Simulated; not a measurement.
# F_N in GaN (P6_3mc), charge +2

Aim: the structure, spin and electronic states of F_N in GaN (P6_3mc) with charge +2. The model is a cell of 72 host atoms with 1 N taken out and 1 F put in.

Program: an electronic-structure code. Level of theory: plane-wave PAW DFT, r2SCAN; relaxation and single points of a defect supercell at fixed charge in a uniform background. Results are calculated unless marked as measured.

## Step 1: Starting point

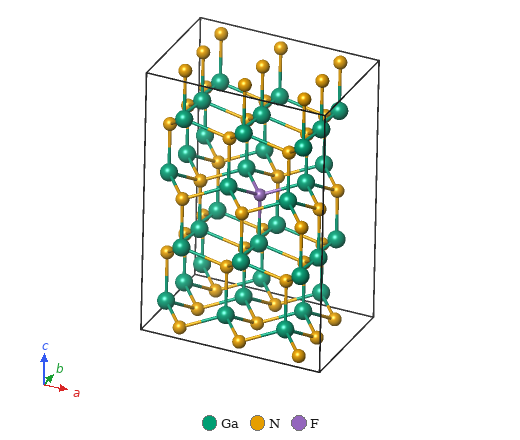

Start, viewed slightly off an axis; gallium teal, nitrogen orange, fluorine purple. Some periodic images of atoms are drawn too.

The cell holds 72 atoms: 36 Ga, 35 N and 1 F. Cell: a = 9.550 Å, b = 9.550 Å, c = 10.368 Å, α = 90.0°, β = 90.0°, γ = 120.0°. It derives from GaN (space group P6_3mc). Nearest the centre at fractional (0.556, 0.444, 0.438): F35 at 0.00 Å, Ga26 at 1.95 Å, Ga58 at 1.95 Å, Ga34 at 1.95 Å, Ga33 at 1.95 Å, N28 at 3.18 Å, N32 at 3.18 Å, N60 at 3.18 Å. The cell carries charge +2.

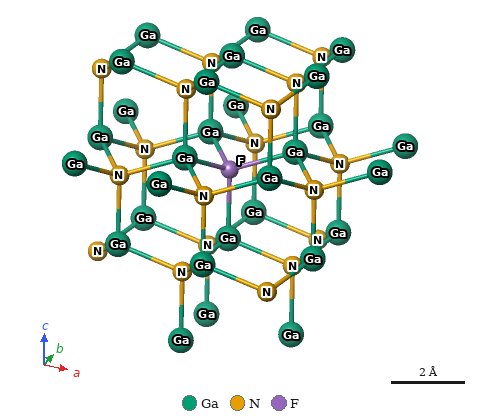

The atoms within 5 Å of the centre.

Structure file:

```xyz
72
Lattice="9.5498 0.0000 0.0000 -4.7749 8.2704 0.0000 0.0000 0.0000 10.3677" Properties=species:S:1:pos:R:3 pbc="T T T"
Ga    1.5916    0.9189    2.5873
Ga    0.0000    1.8379    5.1792
N     1.5916    0.9189    4.5405
N     0.0000    1.8379    1.9486
Ga    1.5916    0.9189    7.7711
Ga    0.0000    1.8379   10.3630
N     1.5916    0.9189    9.7243
N     0.0000    1.8379    7.1324
Ga    0.0000    3.6757    2.5873
Ga   -1.5916    4.5947    5.1792
N     0.0000    3.6757    4.5405
N    -1.5916    4.5947    1.9486
Ga    0.0000    3.6757    7.7711
Ga   -1.5916    4.5947   10.3630
N     0.0000    3.6757    9.7243
N    -1.5916    4.5947    7.1324
Ga   -1.5916    6.4325    2.5873
Ga   -3.1833    7.3515    5.1792
N    -1.5916    6.4325    4.5405
N    -3.1833    7.3515    1.9486
Ga   -1.5916    6.4325    7.7711
Ga   -3.1833    7.3515   10.3630
N    -1.5916    6.4325    9.7243
N    -3.1833    7.3515    7.1324
Ga    4.7749    0.9189    2.5873
Ga    3.1833    1.8379    5.1792
N     4.7749    0.9189    4.5405
N     3.1833    1.8379    1.9486
Ga    4.7749    0.9189    7.7711
Ga    3.1833    1.8379   10.3630
N     4.7749    0.9189    9.7243
N     3.1833    1.8379    7.1324
Ga    3.1833    3.6757    2.5873
Ga    1.5916    4.5947    5.1792
F     3.1833    3.6757    4.5405
N     1.5916    4.5947    1.9486
Ga    3.1833    3.6757    7.7711
Ga    1.5916    4.5947   10.3630
N     3.1833    3.6757    9.7243
N     1.5916    4.5947    7.1324
Ga    1.5916    6.4325    2.5873
Ga    0.0000    7.3515    5.1792
N     1.5916    6.4325    4.5405
N     0.0000    7.3515    1.9486
Ga    1.5916    6.4325    7.7711
Ga    0.0000    7.3515   10.3630
N     1.5916    6.4325    9.7243
N     0.0000    7.3515    7.1324
Ga    7.9582    0.9189    2.5873
Ga    6.3665    1.8379    5.1792
N     7.9582    0.9189    4.5405
N     6.3665    1.8379    1.9486
Ga    7.9582    0.9189    7.7711
Ga    6.3665    1.8379   10.3630
N     7.9582    0.9189    9.7243
N     6.3665    1.8379    7.1324
Ga    6.3665    3.6757    2.5873
Ga    4.7749    4.5947    5.1792
N     6.3665    3.6757    4.5405
N     4.7749    4.5947    1.9486
Ga    6.3665    3.6757    7.7711
Ga    4.7749    4.5947   10.3630
N     6.3665    3.6757    9.7243
N     4.7749    4.5947    7.1324
Ga    4.7749    6.4325    2.5873
Ga    3.1833    7.3515    5.1792
N     4.7749    6.4325    4.5405
N     3.1833    7.3515    1.9486
Ga    4.7749    6.4325    7.7711
Ga    3.1833    7.3515   10.3630
N     4.7749    6.4325    9.7243
N     3.1833    7.3515    7.1324
```

The host's dielectric constants go in as inputs: (5.83, 5.83, 6.02) for the electrons alone, (10.10, 10.10, 11.19) with the ions, computed on the host (DFPT, PBEsol, on the r2SCAN cell), and a cell off the functional's own equilibrium shifts the ionic part.

The cell's shortest repeat is 9.5 Å.

## Step 2: Geometry, r2SCAN

Each atom starts 0.05 Å or so off its site in a random direction: a symmetric start keeps its symmetry, and would miss off-centre moves and Jahn–Teller distortions. Forces are taken at one point at (¼, ¼, ¼). The cell holds 2 electrons fewer than the neutral one, with a uniform background that keeps it neutral on the whole.

Input file qp2.relax/input.yaml:

```yaml
crystal:
  lattice:
    - [3.18327254, 0.0, 0.0]
    - [-1.59163627, 2.75679489, 0.0]
    - [0.0, 0.0, 5.18383161]
  atoms:
    - { symbol: Ga, position: [0.66666667, 0.33333333, 0.49910624] }
    - { symbol: Ga, position: [0.33333333, 0.66666667, 0.99910624] }
    - { symbol: "N", position: [0.66666667, 0.33333333, 0.87589376] }
    - { symbol: "N", position: [0.33333333, 0.66666667, 0.37589376] }
  supercell: [3, 3, 2]
  defects: [{ substitution: { at: 34, symbol: F } }]
total_charge: 2
basis:
  ecutwfc: 500
  xc_grid: 2
hamiltonian:
  xc: r2scan
  pseudopotentials: { kind: paw, paw: { folder: soft_1 } }
kpoints:
  mp_grid: { grid: [1, 1, 1], shift: [0.25, 0.25, 0.25] }
scf:
  occupations: { method: fixed }
  max_iter: 100
output:
  forces: true
  charged_corrections: { epsilon: [5.83, 5.83, 6.02], static_epsilon: [10.1, 10.1, 11.19] }
relax:
  f_tol: 0.02
  max_steps: 80
  random_displacement: { amplitude: 0.05, seed: 9212 }
checkpoint:
  write: "../qp2.relax.run"
  compress: false
  write_wavefunctions: true
  write_every: 100000
```

Run with:

```
dft run input.yaml --threads 4 --pin off --max-ram 15073MiB --backend cpu --events-out ev --progress --plain --runs-dir out
```

Numbers of over 12 decimals in the logs are rounded to 6 here.

What it wrote:

```text
[... repeated set-up lines and file paths are left out, and long positions are rounded to six places ...]
Engine: dft, aarch64-unknown-linux-gnu
Pseudopotentials: kind: paw
Pseudopotential: Ga, paw, valence charge 13, recommended cutoff 500 eV (meta_gga), soft_1/Ga.paw
Pseudopotential: N, paw, valence charge 5, recommended cutoff 500 eV (meta_gga), soft_1/N.paw
Pseudopotential: F, paw, valence charge 7, recommended cutoff 500 eV (meta_gga), soft_1/F.paw
Functional definition: r2SCAN
  parameter k0 = 0.174
  parameter k1 = 0.065
  parameter a1 = 4.9479
  exchange = r2scan_x(k0 = k0, k1 = k1, a1 = a1)
  correlation = r2scan_c
Crystal: 72 atoms, lattice volume = 818.845 Å³
Basis set: ecut = 500 eV, 20899 PW (Γ), exchange–correlation on 144×144×160 points (8 copies of the dense FFT grid, shifted against one another)
Bands: 396, of which v1, the nominal top of the filled ones, is band 324 counted from 1 (323 counted from 0)
Symmetry: 1 space group operations
k-points: 1
Non-local potential: Ga, projectors of the file, l = 0: 2, l = 1: 2, l = 2: 3, l = 3: 1
Non-local potential: N, projectors of the file, l = 0: 2, l = 1: 2, l = 2: 1
Non-local potential: F, projectors of the file, l = 0: 2, l = 1: 2, l = 2: 1
PAW form: soft (Blöchl's): semilocal exchange-correlation on the pseudo side does not see the compensation charge
PAW frozen core: Ga, regenerated for the run's functional (the file was generated under x = pbe(κ = 0.804, μ = 0.219515), c = pbe(β = 0.066725))
PAW frozen core: N, regenerated for the run's functional (the file was generated under x = pbe(κ = 0.804, μ = 0.219515), c = pbe(β = 0.066725))
PAW frozen core: F, regenerated for the run's functional (the file was generated under x = pbe(κ = 0.804, μ = 0.219515), c = pbe(β = 0.066725))
PAW one-centre angular grid: Ga, 590 points (default); XC on 160 Gauss nodes
PAW one-centre angular grid: N, 302 points (default); XC on 160 Gauss nodes
PAW one-centre angular grid: F, 302 points (default); XC on 160 Gauss nodes
Initial density: superposition of atomic densities (chi_scale 0.1, normalization cell, long waves kept (reshape's long-wave potential 0.56 eV rms))
Initial wavefunctions: pseudopotential atomic-orbital guess
Functional: x = r2scan, c = r2scan; τ floored in thin density (d = 2e-4 eV/Å³)
SCF iter   1: F=—  HF=-150837.230552 eV  |F-HF|=—  |Δ(HF+E_count)|=         —  Δρ=1.53e-1  dr2=1.99e2  dr2_τ=1.21e1  ethr=3.10e-3  ⟨swp⟩=4.0  Hψ=1035  notcnv=0  defer=68
preconditioner: auto → Resta (q_TF=auto, 2.624 Å⁻¹)  ε∞=4.3  [insulator: Δε(μ)=1.551 eV  Ē_g=18.199 eV  n_scr=236 (ndim 8)  ℏωp=33.0 eV  f_vac=0.000  ε∞_Penn≈4.3]
SCF iter   2: F=—  HF=-150796.694799 eV  |F-HF|=—  |Δ(HF+E_count)|=    4.05e1  Δρ=6.99e-2  dr2=2.54e1  dr2_τ=3.08e0  ethr=3.10e-3  ⟨swp⟩=4.0  Hψ=876  notcnv=0  defer=70
SCF iter   3: F=—  HF=-150793.893823 eV  |F-HF|=—  |Δ(HF+E_count)|=    2.80e0  Δρ=2.98e-2  dr2=6.21e0  dr2_τ=2.13e-1  ethr=3.10e-3  ⟨swp⟩=4.0  Hψ=764  notcnv=0  defer=70
SCF iter   4: F=—  HF=-150793.286558 eV  |F-HF|=—  |Δ(HF+E_count)|=   6.07e-1  Δρ=6.62e-3  dr2=4.70e-1  dr2_τ=4.56e-2  ethr=9.59e-4  ⟨swp⟩=4.0  Hψ=727  notcnv=0  defer=70
SCF iter   5: F=—  HF=-150793.318200 eV  |F-HF|=—  |Δ(HF+E_count)|=   3.16e-2  Δρ=3.36e-3  dr2=5.94e-2  dr2_τ=2.80e-3  ethr=7.26e-5  ⟨swp⟩=5.0  Hψ=658  notcnv=0  defer=70
SCF iter   6: F=—  HF=-150793.342865 eV  |F-HF|=—  |Δ(HF+E_count)|=   2.47e-2  Δρ=1.16e-3  dr2=7.65e-3  dr2_τ=4.65e-4  ethr=9.17e-6  ⟨swp⟩=3.0  Hψ=759  notcnv=0  defer=70
SCF iter   7: F=—  HF=-150793.335228 eV  |F-HF|=—  |Δ(HF+E_count)|=   7.64e-3  Δρ=3.89e-4  dr2=8.94e-4  dr2_τ=6.54e-5  ethr=1.18e-6  ⟨swp⟩=4.0  Hψ=655  notcnv=0  defer=70
SCF iter   8: F=—  HF=-150793.335483 eV  |F-HF|=—  |Δ(HF+E_count)|=   2.55e-4  Δρ=1.20e-4  dr2=9.79e-5  dr2_τ=1.15e-5  ethr=1.38e-7  ⟨swp⟩=2.0  Hψ=654  notcnv=0  defer=70
SCF iter   9: F=—  HF=-150793.335514 eV  |F-HF|=—  |Δ(HF+E_count)|=   3.12e-5  Δρ=4.95e-5  dr2=1.94e-5  dr2_τ=2.76e-6  ethr=1.51e-8  ⟨swp⟩=2.0  Hψ=652  notcnv=0  defer=70
SCF iter  10: F=-150793.335512 eV  HF=-150793.335513 eV  |F-HF|=1.18e-6  |Δ(HF+E_count)|=   1.70e-6  Δρ=1.74e-5  dr2=2.26e-6  dr2_τ=3.59e-7  ethr=1.54e-9  ⟨swp⟩=4.0  Hψ=1100  notcnv=0
SCF 1 converged in 10 iterations: F = -150793.335512 eV  dr2 = 2.26e-6
  greatest PAW one-centre occupation: 0.995 electrons in one spin orbital (limit 2), on the Ga atom at site 33 (counted from 0), in its partial waves of l = 2
relax step   1: F+E_penalty+E_count = -150793.33551158 eV  Δ(F+E_penalty+E_count) = +0.000e0 eV  max|allowed force component| = 4.219e0 eV/Å  Δτ_max = 0.0000 Å  (10 SCF iters, dr2 threshold 1.00e-5 eV, accepted)
[... the SCF cycles and remarks between the steps are left out from here to the last step ...]
relax step   2: F+E_penalty+E_count = -150796.04207611 eV  Δ(F+E_penalty+E_count) = -2.707e0 eV  max|allowed force component| = 1.851e0 eV/Å  Δτ_max = 0.1473 Å  (7 SCF iters, dr2 threshold 1.00e-4 eV, accepted)
relax step   3: F+E_penalty+E_count = -150796.85821077 eV  Δ(F+E_penalty+E_count) = -8.161e-1 eV  max|allowed force component| = 1.634e-1 eV/Å  Δτ_max = 0.1298 Å  (6 SCF iters, dr2 threshold 1.00e-4 eV, accepted)
relax step   4: F+E_penalty+E_count = -150796.86767234 eV  Δ(F+E_penalty+E_count) = -9.462e-3 eV  max|allowed force component| = 8.052e-2 eV/Å  Δτ_max = 0.0198 Å  (6 SCF iters, dr2 threshold 1.67e-6 eV, accepted)
relax step   5: F+E_penalty+E_count = -150796.86853302 eV  Δ(F+E_penalty+E_count) = -8.607e-4 eV  max|allowed force component| = 5.100e-2 eV/Å  Δτ_max = 0.0082 Å  (5 SCF iters, dr2 threshold 4.05e-7 eV, accepted)
relax step   6: F+E_penalty+E_count = -150796.86925677 eV  Δ(F+E_penalty+E_count) = -7.238e-4 eV  max|allowed force component| = 2.754e-2 eV/Å  Δτ_max = 0.0122 Å  (5 SCF iters, dr2 threshold 6.31e-7 eV, accepted)
relax step   7: F+E_penalty+E_count = -150796.86942236 eV  Δ(F+E_penalty+E_count) = -1.656e-4 eV  max|allowed force component| = 2.856e-2 eV/Å  Δτ_max = 0.0088 Å  (6 SCF iters, accepted)
relax step   8: F+E_penalty+E_count = -150796.86917351 eV  Δ(F+E_penalty+E_count) = +2.489e-4 eV  max|allowed force component| = 1.310e-2 eV/Å  Δτ_max = 0.0078 Å  (6 SCF iters, rejected (line search))
SCF iter   1: F=—  HF=-150796.868148 eV  |F-HF|=—  |Δ(HF+E_count)|=         —  Δρ=6.42e-4  dr2=1.12e-3  dr2_τ=3.26e-3  ethr=1.97e-6  ⟨swp⟩=4.0  Hψ=895  notcnv=0  defer=70
SCF iter   2: F=—  HF=-150796.869035 eV  |F-HF|=—  |Δ(HF+E_count)|=   8.87e-4  Δρ=3.24e-4  dr2=2.82e-4  dr2_τ=5.56e-6  ethr=1.73e-7  ⟨swp⟩=2.0  Hψ=758  notcnv=0  defer=70
SCF iter   3: F=—  HF=-150796.869037 eV  |F-HF|=—  |Δ(HF+E_count)|=   1.69e-6  Δρ=3.76e-5  dr2=8.86e-6  dr2_τ=7.66e-7  ethr=4.35e-8  ⟨swp⟩=2.0  Hψ=652  notcnv=0  defer=68
SCF iter   4: F=—  HF=-150796.869557 eV  |F-HF|=—  |Δ(HF+E_count)|=   5.20e-4  Δρ=1.60e-5  dr2=1.82e-6  dr2_τ=1.51e-7  ethr=1.37e-9  ⟨swp⟩=2.0  Hψ=652  notcnv=0  defer=68
SCF iter   5: F=—  HF=-150796.869557 eV  |F-HF|=—  |Δ(HF+E_count)|=   9.51e-8  Δρ=6.57e-6  dr2=3.21e-7  dr2_τ=2.29e-8  ethr=2.82e-10  ⟨swp⟩=2.0  Hψ=652  notcnv=0  defer=68
SCF iter   6: F=-150796.869557 eV  HF=-150796.869557 eV  |F-HF|=1.67e-8  |Δ(HF+E_count)|=   5.69e-8  Δρ=2.10e-6  dr2=2.55e-8  dr2_τ=1.14e-9  ethr=1.54e-11  ⟨swp⟩=4.0  Hψ=1292  notcnv=0
SCF 9 converged in 6 iterations: F = -150796.869557 eV  dr2 = 2.55e-8
relax step   9: F+E_penalty+E_count = -150796.86955689 eV  Δ(F+E_penalty+E_count) = -1.345e-4 eV  max|allowed force component| = 3.188e-3 eV/Å  Δτ_max = 0.0038 Å  (6 SCF iters, accepted)
NSCF: frozen V_eff on 1 k-points
the band table was solved once a step of the walk had ended and its energy, with any forces and stress, was formed, with the checks that follow a solve (1496 applications of the Hamiltonian). They found nothing against the state; [...]
iter 1 solved again at ethr=3.94e-12 eV; its pass at ethr=3.10e-3 eV (dr2=2.55e-8 eV) is discarded
SCF iter   1: F=—  HF=-150796.869557 eV  |F-HF|=—  |Δ(HF+E_count)|=         —  Δρ=2.10e-6  dr2=2.55e-8  dr2_τ=1.14e-9  ethr=3.94e-12  ⟨swp⟩=3.0  Hψ=1431  notcnv=0
SCF iter   2: F=-150796.869557 eV  HF=-150796.869557 eV  |F-HF|=8.73e-9  |Δ(HF+E_count)|=   1.50e-8  Δρ=1.29e-6  dr2=9.82e-9  dr2_τ=2.94e-10  ethr=3.93e-12  ⟨swp⟩=3.0  Hψ=1029  notcnv=0
SCF 10 converged in 2 iterations: F = -150796.869557 eV  dr2 = 9.82e-9
NSCF: frozen V_eff on 1 k-points
the band table was solved once a step of the walk had ended and its energy, with any forces and stress, was formed, with the checks that follow a solve (1109 applications of the Hamiltonian). They found nothing against the state; [...]
SCF converged after 2 iterations
Free energy (F): -150796.869557 eV
Harris-Foulkes:  -150796.869557 eV  (|F-HF|=8.73e-9)
Internal energy: -150796.869557 eV  (E = F + TS)
E sigma→0 (E₀):  -150796.869557 eV
Fermi energy:    9.138246 eV
--- Per-component energies (eV) ---
  E_band       = -596.308127
  E_kinetic    = 8701.680862
  E_local      = -51420.800828  (includes V_loc(G=0)·N_el)
  E_nonlocal   = -1862.043857
  E_hartree    = 32537.760441
  E_xc         = -4170.302111
  E_vxc        = -5043.462512  (∫ρ·V_xc dr)
  E_paw        = -77163.670630  (= ΣΔE_a)
  E_vpaw       = -16323.557874  (= ΣTr[D̂ρ^β])
  E_aug_tail   = 0.001188  (compensation charges beyond the density's cutoff)
  E_vtau       = 276.354404  (kinetic-family band-sum trace: ∫τ·v_τ [+ j·A + Jᵃ·Aᵃ] dr)
  E_ewald      = -57394.918109
  E_core_change = -24.576512  (= ΣΔE_core)
  E_smearing   = -0.000000  (= −TS)
  E_closure    = 0.000000  (closes the sum)
  E_deformation_potential = 36.139268  (in the stress; not in F)
  Σ components = -150796.869557   (vs F -150796.869557, Δ=0.00e0)
--- Forces (eV/Å), atoms counted from 1 ---
  atom   1  Ga    -0.00053707     0.00013468     0.00071030
  atom   2  Ga     0.00027594    -0.00013944     0.00098518
  [... 23 atoms left out ...]
  atom  26  Ga     0.00098754    -0.00035275     0.00204065
  [... 1 atom left out ...]
  atom  28  N     -0.00009153     0.00133970    -0.00102595
  [... 3 atoms left out ...]
  atom  32  N      0.00033587     0.00017863    -0.00019461
  atom  33  Ga     0.00056621    -0.00012193     0.00089061
  atom  34  Ga     0.00319608    -0.00181788     0.00178825
  atom  35  F     -0.00253791     0.00164426     0.00037522
  atom  36  N     -0.00000833     0.00007005    -0.00164846
  [... 21 atoms left out ...]
  atom  58  Ga     0.00062849     0.00009940     0.00220400
  [... 1 atom left out ...]
  atom  60  N     -0.00071097    -0.00009304    -0.00106095
  [... 3 atoms left out ...]
  atom  64  N      0.00012003    -0.00055206    -0.00067303
  [... 8 atoms left out ...]
  max |Σ_I F_I| component: 5.40e-3 eV/Å
--- Charged-cell corrections in eV (Makov–Payne, q = +2.000 e, ε = [10.100, 10.100, 11.190]) ---
  F (periodic)     = -150796.869557  (uncorrected; the corrections below are reported, never added to it)
  E_corr1          = +0.839508  (monopole, q²α_M/2ε̄L, of the cell on which ε is isotropic)
  F Makov-Payne    = -150796.030049  (F + E_corr1; no measured alignment; for a localised charge, not one spread in a band: unchecked)
  no potential alignment in this run, which stands beside a crystal: run the host's input off dft write-host-input, and read the two finished runs by dft place-levels (neither reads a slab, a wire or a sheet, whose cell leaves a vacuum)
--- Band table (eV) ---
  k-point 0: bands = ["-16.9558", "-7.1939", "-7.0243", "-6.9965", [... 388 left out ...] "18.5010", "18.5337", "18.6359", "18.8934"]
--- Relaxed structure (9 steps of the walk, 8 accepted, 0 SCFs on fresh bases) ---
  F+E_penalty+E_count = -150796.86955689 eV   max|allowed force component| = 3.188e-3 eV/Å
  atoms:
    - { symbol: Ga, position: [0.221065, 0.110078, 0.247663] }
    - { symbol: Ga, position: [0.109529, 0.221276, 0.501069] }
    [... 23 atoms left out ...]
    - { symbol: Ga, position: [0.430946, 0.195011, 0.507298] }
    [... 1 atom left out ...]
    - { symbol: N, position: [0.444029, 0.220112, 0.187844] }
    [... 3 atoms left out ...]
    - { symbol: N, position: [0.444944, 0.221942, 0.688506] }
    - { symbol: Ga, position: [0.556197, 0.443965, 0.219667] }
    - { symbol: Ga, position: [0.430825, 0.569381, 0.507625] }
    - { symbol: F, position: [0.556333, 0.443832, 0.440722] }
    - { symbol: N, position: [0.444292, 0.555830, 0.187926] }
    [... 21 atoms left out ...]
    - { symbol: Ga, position: [0.805179, 0.569243, 0.507317] }
    [... 1 atom left out ...]
    - { symbol: N, position: [0.780048, 0.556133, 0.187865] }
    [... 3 atoms left out ...]
    - { symbol: N, position: [0.778285, 0.555256, 0.688528] }
    [... 8 atoms left out ...]
```

Elapsed: 4.8 min, on 4 threads of Arm Neoverse V1, shared host; peak memory 2.8 GiB; 19 min of CPU time.

The steps of the relaxation:

```
step  energy less that of the first step (eV)  largest force component (eV/Å)
   1                                   0.0000                          4.2187
   2                                  -2.7066                          1.8505
   3                                  -3.5227                          0.1634
   4                                  -3.5322                          0.0805
   5                                  -3.5330                          0.0510
   6                                  -3.5337                          0.0275
   7                                  -3.5339                          0.0286
   8                                  -3.5337                          0.0131
   9                                  -3.5340                          0.0032
```

Relaxation step 8 was tried and not accepted.

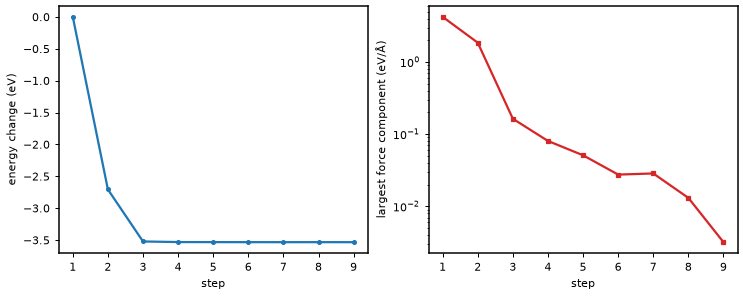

Energy and largest force along the relaxation.

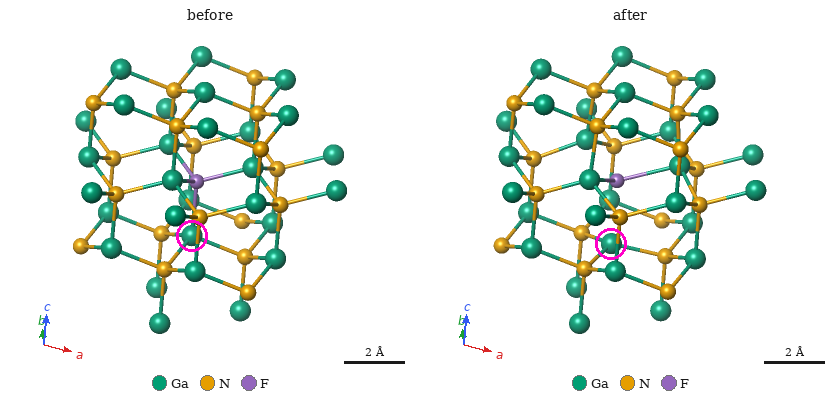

Before and after: the atoms that start within 5 Å of the centre. Ga33, which moves most, is ringed if it is among them.

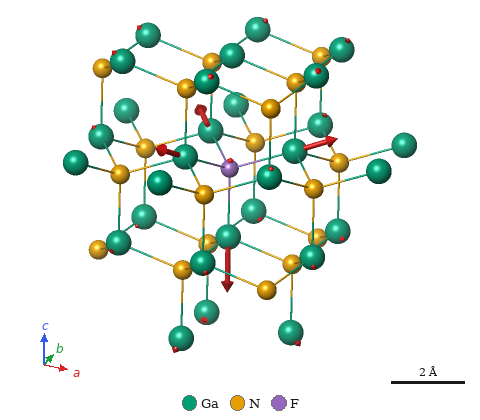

Displacements in the relaxation from the typed sites near the centre, exaggerated, the mean shift taken out; the longest in the cell stands for 0.31 Å.

The atoms that moved most (Å, from the sites as typed, ahead of the random displacement, the mean shift of all atoms taken out):

```csv
atom,dx,dy,dz,length
Ga33,0.004,-0.002,-0.308,0.308
Ga34,-0.201,0.116,0.086,0.247
Ga58,0.192,0.115,0.083,0.238
Ga26,-0.004,-0.223,0.082,0.238
Ga38,-0.023,0.013,-0.034,0.043
Ga30,-0.003,-0.023,-0.034,0.042
Ga62,0.019,0.015,-0.034,0.042
F35,0.006,-0.003,0.031,0.032
```

The largest force component ends at 0.0032 eV/Å, within the tolerance of 0.02 eV/Å. The energy fell by 3.53 eV, counted from the randomly displaced start.

Neighbours of F35 at the end:

| atom | distance (Å) |
| --- | --- |
| Ga26 | 2.171 |
| Ga58 | 2.171 |
| Ga34 | 2.189 |
| Ga33 | 2.292 |
| N32 | 3.157 |
| N64 | 3.158 |
| N40 | 3.161 |
| N59 | 3.170 |
| N27 | 3.170 |
| N3 | 3.180 |
| N67 | 3.180 |
| N11 | 3.187 |
| N43 | 3.187 |
| Ga37 | 3.206 |
| N60 | 3.209 |
| N28 | 3.209 |

(Continued in part 2 of 2.)

[Logs are printed without paths, hosts, clocks, repeated set-up lines and the standing remarks that a program may print on its own settings, such as how far it seeks lower states.]

[Hosts, paths, dates, database ids (printed as entryN), source tags and the programs' standing remarks are cut or masked in the printed files.]

[A defect's name tells the site on which it was built; relaxed atoms can leave that site.]

[For some hosts the program warned that the k-mesh of the response run may be too coarse for force constants and the static dielectric constant; such warnings are not shown here.]
